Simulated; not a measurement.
# Infrared lines of ThBr₄

ThBr₄ (space group I4₁/amd, No. 141), with a = 8.912 Å and c = 7.997 Å. Zone-centre modes computed with PBEsol by linear response. Each line is drawn with a width of 10 cm⁻¹, chosen for the plot; the lines are those of transverse modes, and the longitudinal ones of polar modes lie higher.

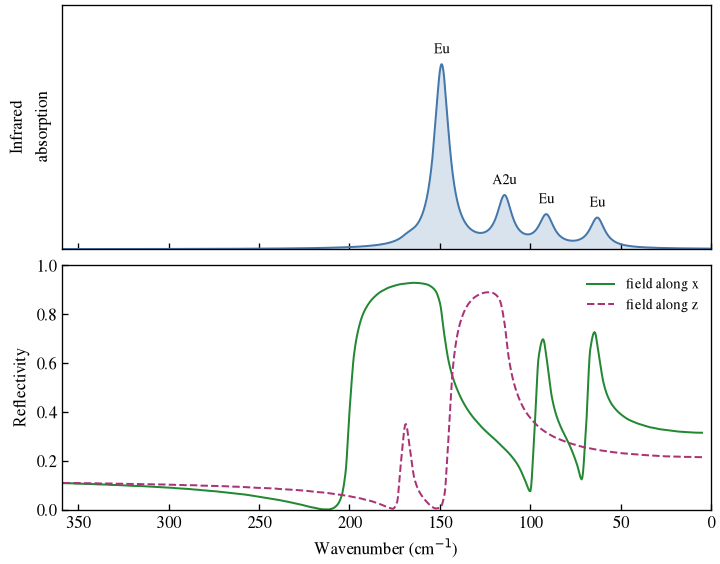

The primitive cell has ten atoms, so there are 27 optical modes at the zone centre; they fall on 20 frequencies. The strongest infrared line is the Eu one at 149.0 cm⁻¹. With the field along x more than 80 % of the light is reflected from about 150 to 190 cm⁻¹: the reststrahlen band. The reflectivity treats each mode as an oscillator whose damping is assumed to be 2 % of its frequency.

The run (DFPT phonons, PBEsol, ThBr4, 10 atoms, k-mesh 4×4×4, cutoff 420 eV) took 14 s on 1 × NVIDIA GB200 with 16 threads of Arm Neoverse V2, shared host.
